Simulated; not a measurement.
**Elastic-constant calculation of CuPd (part 1 of 2)**

CuPd (Pm-3m, 2 atoms in the cell), computed with DFT, PBEsol, plane waves, PAW, Ueff = 2 eV on Pd d, no spin polarisation.

The structure derives from an entry of the Crystallography Open Database. Figures and captions count atoms from 1; the log counts them from 0 in places.

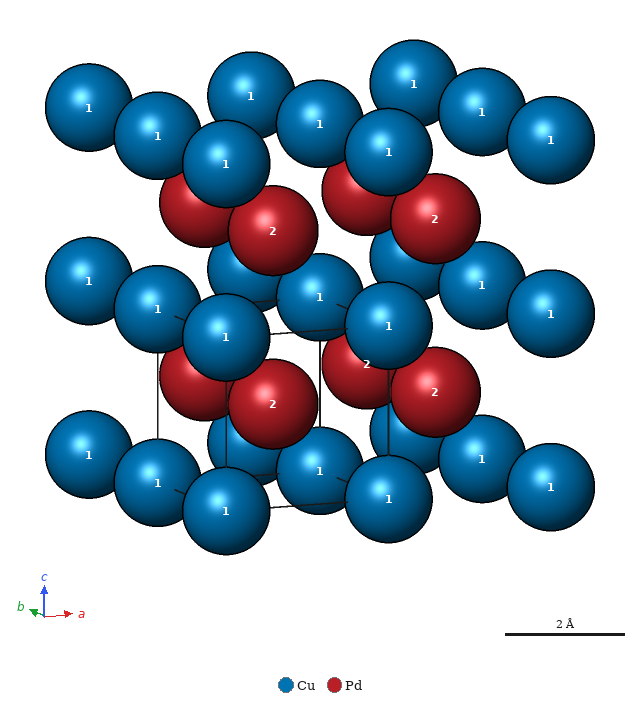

*The input geometry (spheres-only view of the cell of the calculation, repeated 2 × 2 × 2, seen slightly off an axis; atoms are numbered from 1 in the order of the input).*

### The input
```yaml
crystal:
  lattice:
    - [2.96158653528, 0.0, 0.0]
    - [0.0, 2.96158653528, 0.0]
    - [0.0, 0.0, 2.96158653528]
  atoms:
    - { symbol: Cu, position: [0.0, 0.0, 0.0] }
    - { symbol: Pd, position: [0.5, 0.5, 0.5] }
kpoints:
  mp_grid: { grid: [16, 16, 16] }
scf:
  occupations: { method: fermi_dirac, width: 0.08 }
hamiltonian:
  xc: pbesol
  pseudopotentials: { kind: paw }
  hubbard: { sites: [{ species: Pd, l: d, u_eff: 2.0 }], double_counting: amf }
elastic:
  mode: relaxed_ion
  stencil: four_point
  amplitude: 0.008
accuracy: high
```

Run on 1 thread of Arm Neoverse V2, 24 GiB of memory available, shared host.

Launch command:
```bash
dft run input.yaml --threads 1 --pin off --max-ram 2560MiB --backend cpu --events-out ev --progress --plain --runs-dir out
```

### Output
```
Cu: projections on atomic orbitals take those of the free atom [Ne] 3s2 3p6 3d10 4s1, of charge +0.00 (hamiltonian.pseudopotentials.projection_atoms); the dataset's partial waves leave at most 2.0e-6 of an orbital's norm unspanned inside its sphere
Pd: projections on atomic orbitals take those of the free atom [Ar 3d10] 4s2 4p6 4d10, of charge +0.00 (hamiltonian.pseudopotentials.projection_atoms); the dataset's partial waves leave at most 1.0e-5 of an orbital's norm unspanned inside its sphere
Engine: dft, aarch64-unknown-linux-gnu
Pseudopotentials: kind: paw
Pseudopotential: Cu, paw, valence charge 19, recommended cutoff 420 eV (normal), Cu.paw
Pseudopotential: Pd, paw, valence charge 18, recommended cutoff 420 eV (normal), Pd.paw
Functional definition: PBEsol
  exchange = pbesol_x
  correlation = pbesol_c
Crystal: 2 atoms, lattice volume = 25.976 Å³
Basis set: ecut = 420 eV, 485 PW (Γ), exchange–correlation on 50×50×50 points (8 copies of the dense FFT grid, shifted against one another)
Bands: 23, of which v1, the nominal top of the filled ones, is band 19 counted from 1 (18 counted from 0)
Symmetry: 48 space group operations
Space group: Pm-3m (ITA 221), of the structure as read, at distance tolerance 3.0e-5 Å
k-points: 165 of 4096
Non-local potential: Cu, projectors of the file, l = 0: 3, l = 1: 2, l = 2: 3, l = 3: 1
Non-local potential: Pd, projectors of the file, l = 0: 2, l = 1: 2, l = 2: 2, l = 3: 1
PAW form: soft (Blöchl's): semilocal exchange-correlation on the pseudo side does not see the compensation charge
PAW frozen core: Cu, regenerated for the run's functional, and the local potential with it (the file was generated under x = pbe(κ = 0.804, μ = 0.2195149727645171), c = pbe(β = 0.06672455060314922))
PAW frozen core: Pd, regenerated for the run's functional, and the local potential with it (the file was generated under x = pbe(κ = 0.804, μ = 0.2195149727645171), c = pbe(β = 0.06672455060314922))
PAW one-centre angular grid: Cu, 590 points (default); XC on 64 Gauss nodes
PAW one-centre angular grid: Pd, 590 points (default); XC on 64 Gauss nodes
Initial density: superposition of atomic densities (chi_scale 0.1, normalization cell, long waves kept (reshape's long-wave potential 0.00 eV rms))
Initial wavefunctions: pseudopotential atomic-orbital guess
Functional: x = pbesol(κ = 0.804, μ = 0.12345679012345678), c = pbesol(β = 0.046)
SCF iter   1: F=—  HF=-13499.012247 eV  |F-HF|=—  |Δ(HF+E_count)|=         —  Δρ=2.28e-1  dr2=1.74e1  ethr=3.10e-3  ⟨swp⟩=5.7  Hψ=14634  notcnv=0
preconditioner: auto → none  [metal: Δε(μ)=0.017 eV  Ē_g=10.627 eV  σ=0.080 eV  W_gap=0.05  n_scr=6 (ndim 8)  ℏωp=33.4 eV  f_vac=0.000  D(μ)=1.89/eV (n_scr^D=18)  sad-step TF]
SCF iter   2: F=—  HF=-13495.881274 eV  |F-HF|=—  |Δ(HF+E_count)|=    3.13e0  Δρ=1.18e-1  dr2=1.98e0  ethr=3.10e-3  ⟨swp⟩=3.0  Hψ=9346  notcnv=0  defer=17
SCF iter   3: F=—  HF=-13496.397995 eV  |F-HF|=—  |Δ(HF+E_count)|=   5.17e-1  Δρ=1.35e-1  dr2=3.31e0  ethr=3.10e-3  ⟨swp⟩=2.2  Hψ=8919  notcnv=0  defer=26
SCF iter   4: F=—  HF=-13495.639963 eV  |F-HF|=—  |Δ(HF+E_count)|=   7.58e-1  Δρ=2.84e-2  dr2=9.34e-2  ethr=3.10e-3  ⟨swp⟩=2.2  Hψ=7242  notcnv=0  defer=28
SCF iter   5: F=—  HF=-13495.658211 eV  |F-HF|=—  |Δ(HF+E_count)|=   1.82e-2  Δρ=1.37e-2  dr2=3.76e-2  ethr=2.53e-4  ⟨swp⟩=2.0  Hψ=7938  notcnv=0  defer=28
SCF iter   6: F=—  HF=-13495.655203 eV  |F-HF|=—  |Δ(HF+E_count)|=   3.01e-3  Δρ=2.09e-3  dr2=8.79e-4  ethr=1.02e-4  ⟨swp⟩=1.4  Hψ=3937  notcnv=0  defer=28
SCF iter   7: F=—  HF=-13495.655136 eV  |F-HF|=—  |Δ(HF+E_count)|=   6.73e-5  Δρ=8.46e-4  dr2=1.57e-4  ethr=2.37e-6  ⟨swp⟩=2.1  Hψ=4773  notcnv=0  defer=28
SCF iter   8: F=—  HF=-13495.655117 eV  |F-HF|=—  |Δ(HF+E_count)|=   1.85e-5  Δρ=3.18e-4  dr2=2.10e-5  ethr=4.25e-7  ⟨swp⟩=1.0  Hψ=3767  notcnv=0  defer=28
SCF iter   9: F=—  HF=-13495.655129 eV  |F-HF|=—  |Δ(HF+E_count)|=   1.18e-5  Δρ=5.62e-5  dr2=6.04e-7  ethr=5.69e-8  ⟨swp⟩=1.1  Hψ=3794  notcnv=0  defer=28
SCF iter  10: F=—  HF=-13495.655121 eV  |F-HF|=—  |Δ(HF+E_count)|=   8.38e-6  Δρ=8.54e-6  dr2=1.41e-8  ethr=1.63e-9  ⟨swp⟩=1.9  Hψ=4458  notcnv=0  defer=28
SCF iter  11: F=—  HF=-13495.655121 eV  |F-HF|=—  |Δ(HF+E_count)|=   1.82e-9  Δρ=2.91e-7  dr2=1.47e-11  ethr=3.81e-11  ⟨swp⟩=1.9  Hψ=4767  notcnv=0  defer=28
SCF iter  12: F=—  HF=-13495.655121 eV  |F-HF|=—  |Δ(HF+E_count)|=  9.09e-12  Δρ=4.52e-8  dr2=4.75e-13  ethr=3.96e-14 (applied; sched 1.00e-12)  ⟨swp⟩=2.1  Hψ=5689  notcnv=0  defer=28
SCF iter  13: F=-13495.655121 eV  HF=-13495.655121 eV  |F-HF|=7.28e-12  |Δ(HF+E_count)|=    0.00e0  Δρ=1.31e-8  dr2=3.38e-14  ethr=1.00e-12  ⟨swp⟩=4.8  Hψ=13390  notcnv=0
SCF 1 converged in 13 iterations: F = -13495.655121 eV  dr2 = 3.38e-14
  greatest PAW one-centre occupation: 1.000 electrons in one spin orbital (limit 2), on the Cu atom at site 0 (counted from 0), in its partial waves of l = 0
Crystal: 2 atoms, lattice volume = 25.560 Å³
Basis set: ecut = 420 eV, 477 PW (Γ), exchange–correlation on 50×50×50 points (8 copies of the dense FFT grid, shifted against one another)
Symmetry: 16 space group operations
k-points: 405 of 4096
Initial density: handed on by an earlier stage of this run
Initial wavefunctions: those handed on with the density
iter 1 solved again at ethr=6.73e-6 eV; its pass at ethr=3.10e-3 eV (dr2=2.49e-3 eV) is discarded
SCF iter   1: F=—  HF=-13495.651140 eV  |F-HF|=—  |Δ(HF+E_count)|=         —  Δρ=3.33e-3  dr2=2.44e-3  ethr=6.73e-6  ⟨swp⟩=2.0  Hψ=46330  notcnv=0  defer=62
preconditioner: auto → none  [metal: Δε(μ)=0.005 eV  Ē_g=10.998 eV  σ=0.080 eV  W_gap=0.02  n_scr=6 (ndim 8)  ℏωp=33.7 eV  f_vac=0.000  D(μ)=1.37/eV (n_scr^D=18)]
SCF iter   2: F=—  HF=-13495.650864 eV  |F-HF|=—  |Δ(HF+E_count)|=   2.77e-4  Δρ=2.49e-3  dr2=1.17e-3  ethr=6.58e-6  ⟨swp⟩=2.0  Hψ=13680  notcnv=0  defer=62
SCF iter   3: F=—  HF=-13495.650547 eV  |F-HF|=—  |Δ(HF+E_count)|=   3.17e-4  Δρ=6.38e-4  dr2=6.28e-5  ethr=3.16e-6  ⟨swp⟩=2.0  Hψ=13215  notcnv=0  defer=62
SCF iter   4: F=—  HF=-13495.650565 eV  |F-HF|=—  |Δ(HF+E_count)|=   1.87e-5  Δρ=1.07e-3  dr2=2.28e-4  ethr=1.70e-7  ⟨swp⟩=2.0  Hψ=13550  notcnv=0  defer=62
SCF iter   5: F=—  HF=-13495.650531 eV  |F-HF|=—  |Δ(HF+E_count)|=   3.46e-5  Δρ=1.25e-4  dr2=1.77e-6  ethr=1.70e-7  ⟨swp⟩=2.2  Hψ=13599  notcnv=0  defer=62
SCF iter   6: F=—  HF=-13495.650535 eV  |F-HF|=—  |Δ(HF+E_count)|=   3.68e-6  Δρ=5.12e-5  dr2=3.84e-7  ethr=4.79e-9  ⟨swp⟩=1.9  Hψ=10930  notcnv=0  defer=62
SCF iter   7: F=—  HF=-13495.650535 eV  |F-HF|=—  |Δ(HF+E_count)|=   1.47e-8  Δρ=4.41e-6  dr2=3.19e-9  ethr=1.04e-9  ⟨swp⟩=1.8  Hψ=11406  notcnv=0  defer=62
SCF iter   8: F=—  HF=-13495.650535 eV  |F-HF|=—  |Δ(HF+E_count)|=  2.29e-10  Δρ=2.55e-7  dr2=9.58e-12  ethr=8.62e-12  ⟨swp⟩=2.1  Hψ=13921  notcnv=0  defer=62
SCF iter   9: F=—  HF=-13495.650535 eV  |F-HF|=—  |Δ(HF+E_count)|=  3.64e-12  Δρ=3.67e-8  dr2=2.90e-13  ethr=2.59e-14 (applied; sched 1.00e-12)  ⟨swp⟩=1.7  Hψ=12207  notcnv=0  defer=63
SCF iter  10: F=-13495.650535 eV  HF=-13495.650535 eV  |F-HF|=0.00e0  |Δ(HF+E_count)|=  7.28e-12  Δρ=3.39e-9  dr2=1.98e-15  ethr=1.00e-12  ⟨swp⟩=4.0  Hψ=31459  notcnv=0
SCF 2 converged in 10 iterations: F = -13495.650535 eV  dr2 = 1.98e-15
Crystal: 2 atoms, lattice volume = 26.392 Å³
Basis set: ecut = 420 eV, 487 PW (Γ), exchange–correlation on 50×50×50 points (8 copies of the dense FFT grid, shifted against one another)
iter 1 solved again at ethr=1.41e-8 eV; its pass at ethr=3.10e-3 eV (dr2=5.22e-6 eV) is discarded
SCF iter   1: F=—  HF=-13495.651057 eV  |F-HF|=—  |Δ(HF+E_count)|=         —  Δρ=7.26e-4  dr2=5.30e-6  ethr=1.41e-8  ⟨swp⟩=2.4  Hψ=45114  notcnv=0  defer=30
preconditioner: auto → none  [metal: Δε(μ)=0.006 eV  Ē_g=10.723 eV  σ=0.080 eV  W_gap=0.02  n_scr=6 (ndim 8)  ℏωp=33.1 eV  f_vac=0.000  D(μ)=1.35/eV (n_scr^D=18)]
SCF iter   2: F=—  HF=-13495.651091 eV  |F-HF|=—  |Δ(HF+E_count)|=   3.40e-5  Δρ=3.80e-4  dr2=4.63e-6  ethr=1.41e-8  ⟨swp⟩=2.3  Hψ=13210  notcnv=0  defer=30
SCF iter   3: F=—  HF=-13495.651101 eV  |F-HF|=—  |Δ(HF+E_count)|=   9.89e-6  Δρ=3.43e-4  dr2=1.93e-5  ethr=1.25e-8  ⟨swp⟩=2.0  Hψ=13571  notcnv=0  defer=30  recentre
SCF iter   4: F=—  HF=-13495.651104 eV  |F-HF|=—  |Δ(HF+E_count)|=   3.59e-6  Δρ=6.73e-5  dr2=2.19e-7  ethr=1.25e-8  ⟨swp⟩=2.1  Hψ=13490  notcnv=0  defer=30
SCF iter   5: F=—  HF=-13495.651103 eV  |F-HF|=—  |Δ(HF+E_count)|=   1.54e-6  Δρ=1.85e-5  dr2=1.20e-8  ethr=5.93e-10  ⟨swp⟩=2.3  Hψ=13287  notcnv=0  defer=30
SCF iter   6: F=—  HF=-13495.651103 eV  |F-HF|=—  |Δ(HF+E_count)|=   2.20e-8  Δρ=2.10e-6  dr2=6.35e-10  ethr=3.25e-11  ⟨swp⟩=2.3  Hψ=13925  notcnv=0  defer=30
SCF iter   7: F=—  HF=-13495.651103 eV  |F-HF|=—  |Δ(HF+E_count)|=  6.91e-11  Δρ=4.95e-7  dr2=3.42e-11  ethr=1.72e-12  ⟨swp⟩=1.3  Hψ=9579  notcnv=0  defer=30
SCF iter   8: F=—  HF=-13495.651103 eV  |F-HF|=—  |Δ(HF+E_count)|=  3.64e-12  Δρ=8.62e-8  dr2=9.61e-13  ethr=9.23e-14 (applied; sched 1.00e-12)  ⟨swp⟩=1.5  Hψ=9842  notcnv=0  defer=62
SCF iter   9: F=-13495.651103 eV  HF=-13495.651103 eV  |F-HF|=1.82e-12  |Δ(HF+E_count)|=    0.00e0  Δρ=4.03e-9  dr2=6.41e-16  ethr=1.00e-12  ⟨swp⟩=3.0  Hψ=35881  notcnv=0
SCF 3 converged in 9 iterations: F = -13495.651103 eV  dr2 = 6.41e-16
Crystal: 2 atoms, lattice volume = 26.184 Å³
SCF iter   1: F=—  HF=-13495.654105 eV  |F-HF|=—  |Δ(HF+E_count)|=         —  Δρ=3.70e-4  dr2=7.42e-7  ethr=1.00e-12  ⟨swp⟩=8.6  Hψ=64641  notcnv=0  defer=33
preconditioner: auto → none  [metal: Δε(μ)=0.005 eV  Ē_g=10.793 eV  σ=0.080 eV  W_gap=0.01  n_scr=6 (ndim 8)  ℏωp=33.3 eV  f_vac=0.000  D(μ)=1.35/eV (n_scr^D=18)]
SCF iter   2: F=—  HF=-13495.654115 eV  |F-HF|=—  |Δ(HF+E_count)|=   1.02e-5  Δρ=1.85e-4  dr2=1.86e-7  ethr=1.00e-12  ⟨swp⟩=2.0  Hψ=20011  notcnv=0  defer=33
SCF iter   3: F=—  HF=-13495.654119 eV  |F-HF|=—  |Δ(HF+E_count)|=   3.38e-6  Δρ=1.22e-5  dr2=2.32e-8  ethr=1.00e-12  ⟨swp⟩=3.3  Hψ=20313  notcnv=0  defer=33
SCF iter   4: F=—  HF=-13495.654119 eV  |F-HF|=—  |Δ(HF+E_count)|=   5.13e-9  Δρ=2.92e-6  dr2=2.12e-9  ethr=1.00e-12  ⟨swp⟩=2.4  Hψ=17232  notcnv=0  defer=33
SCF iter   5: F=—  HF=-13495.654119 eV  |F-HF|=—  |Δ(HF+E_count)|=  3.06e-10  Δρ=3.49e-7  dr2=1.06e-11  ethr=1.00e-12  ⟨swp⟩=2.0  Hψ=13396  notcnv=0  defer=33
SCF iter   6: F=—  HF=-13495.654119 eV  |F-HF|=—  |Δ(HF+E_count)|=  5.46e-12  Δρ=1.63e-7  dr2=1.86e-12  ethr=2.87e-14 (applied; sched 1.00e-12)  ⟨swp⟩=2.6  Hψ=16267  notcnv=0  defer=63
SCF iter   7: F=-13495.654119 eV  HF=-13495.654119 eV  |F-HF|=0.00e0  |Δ(HF+E_count)|=  1.82e-12  Δρ=3.64e-8  dr2=8.26e-14  ethr=1.00e-12  ⟨swp⟩=3.0  Hψ=35072  notcnv=0
SCF 4 converged in 7 iterations: F = -13495.654119 eV  dr2 = 8.26e-14
Crystal: 2 atoms, lattice volume = 25.768 Å³
SCF iter   1: F=—  HF=-13495.653972 eV  |F-HF|=—  |Δ(HF+E_count)|=         —  Δρ=7.27e-5  dr2=2.93e-8  ethr=1.00e-12  ⟨swp⟩=8.7  Hψ=66079  notcnv=0  defer=32
preconditioner: auto → none  [metal: Δε(μ)=0.007 eV  Ē_g=10.939 eV  σ=0.080 eV  W_gap=0.02  n_scr=6 (ndim 8)  ℏωp=33.5 eV  f_vac=0.000  D(μ)=1.34/eV (n_scr^D=18)]
SCF iter   2: F=—  HF=-13495.653972 eV  |F-HF|=—  |Δ(HF+E_count)|=   4.66e-7  Δρ=3.64e-5  dr2=7.74e-9  ethr=1.00e-12  ⟨swp⟩=2.0  Hψ=19316  notcnv=0  defer=32
SCF iter   3: F=—  HF=-13495.653973 eV  |F-HF|=—  |Δ(HF+E_count)|=   1.61e-7  Δρ=1.56e-5  dr2=3.93e-8  ethr=1.00e-12  ⟨swp⟩=2.8  Hψ=18039  notcnv=0  defer=32  recentre
SCF iter   4: F=—  HF=-13495.653973 eV  |F-HF|=—  |Δ(HF+E_count)|=   5.46e-9  Δρ=2.38e-6  dr2=1.38e-9  ethr=1.00e-12  ⟨swp⟩=2.6  Hψ=17388  notcnv=0  defer=32
SCF iter   5: F=—  HF=-13495.653973 eV  |F-HF|=—  |Δ(HF+E_count)|=  1.11e-10  Δρ=2.19e-7  dr2=4.19e-12  ethr=1.00e-12  ⟨swp⟩=2.0  Hψ=13317  notcnv=0  defer=32
SCF iter   6: F=—  HF=-13495.653973 eV  |F-HF|=—  |Δ(HF+E_count)|=  1.82e-12  Δρ=3.53e-8  dr2=1.07e-13  ethr=1.13e-14 (applied; sched 1.00e-12)  ⟨swp⟩=2.3  Hψ=15520  notcnv=0  defer=62
SCF iter   7: F=-13495.653973 eV  HF=-13495.653973 eV  |F-HF|=0.00e0  |Δ(HF+E_count)|=  1.82e-12  Δρ=9.37e-9  dr2=4.94e-15  ethr=1.00e-12  ⟨swp⟩=3.7  Hψ=26950  notcnv=0
SCF 5 converged in 7 iterations: F = -13495.653973 eV  dr2 = 4.94e-15
Crystal: 2 atoms, lattice volume = 25.974 Å³
Symmetry: 8 space group operations
```

Run time: the run behind this (2 atoms in its input) needed 3 min of wall time on one thread of Arm Neoverse V2. The machine was shared, and the program was a development build.
